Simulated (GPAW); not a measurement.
Two runs on PbI2 (P-3m1).

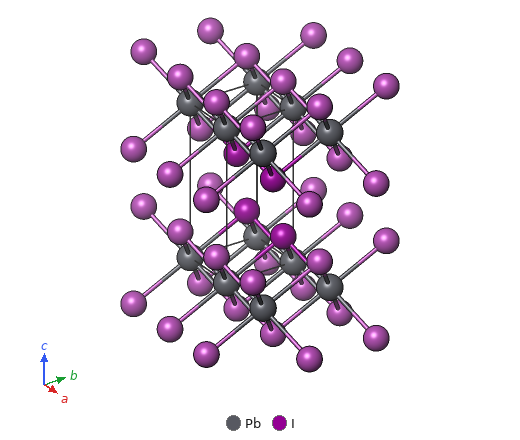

The structure (lead dark grey, iodine purple). 2×1×1 cells are drawn. Some periodic images of atoms are drawn too.

```
Pb I
1.0
     4.55500    0.00000    0.00000
    -2.27750    3.94475    0.00000
     0.00000    0.00000    6.97700
Pb I
1 2
Direct
  0.00000 0.00000 0.00000
  0.33333 0.66667 0.26500
  0.66667 0.33333 0.73500
```

The cell and positions come from the Crystallography Open Database and are kept as given unless a step says otherwise. Spin-orbit coupling is left out unless a run names it.

The first (GPAW, G0W0 on PBE, PAW, 3×3×4 mesh, 284 bands, screening to 100 eV, Godby-Needs plasmon pole) moved the gap on the mesh from 2.20 eV to 3.05 eV.

Q: What gap does the second give (GPAW, G0W0 on PBE, PAW, 3×3×4 mesh, 284 bands, screening to 100 eV, full frequency, Hilbert transform)?

3.06 eV, that is +0.01 eV from the first. These two treatments agree here; that need not hold for other pole counts or grids.

These stock PAW sets were not made for GW; the filled d or f shell of I lies in the frozen core, which bears on start and correction.

In the G0W0 run levels were corrected at 2 k points alone, so a gap called «on the mesh» is the least over those, and an edge elsewhere would be missed.

Measured cost of this study's runs, whether or not they are used above (GPAW, PBE, PbI2, 3 atoms, k-mesh 3×3×4, cutoff 450 eV), all on 4 MPI ranks of Intel Xeon Platinum 8375C at 2.90GHz (Ice Lake), shared host:

| run | bands | screening cutoff | frequencies | wall time |
| --- | --- | --- | --- | --- |
| states at fixed density | 294 | – | – | 39 s |
| G0W0 | 284 | 100 eV | plasmon pole | 2.2 min |
| G0W0 | 284 | 100 eV | full frequency | 4 min |

Each time is that of one step. Some steps read the files of earlier runs, which need not all be listed here.

[Paths, hosts, dates, memory and timing lines, banners, echoed tables and standing remarks are left out of the program output.]

[Logs are printed without paths, hosts, clocks, repeated set-up lines and the standing remarks that a program may print on its own settings, such as how far it seeks lower states.]

[Runs of the session that timed out or met a known fault of the program may be left out.]

[Hosts, paths, dates, database ids (printed as entryN), source tags and the programs' standing remarks are cut or masked in the printed files.]
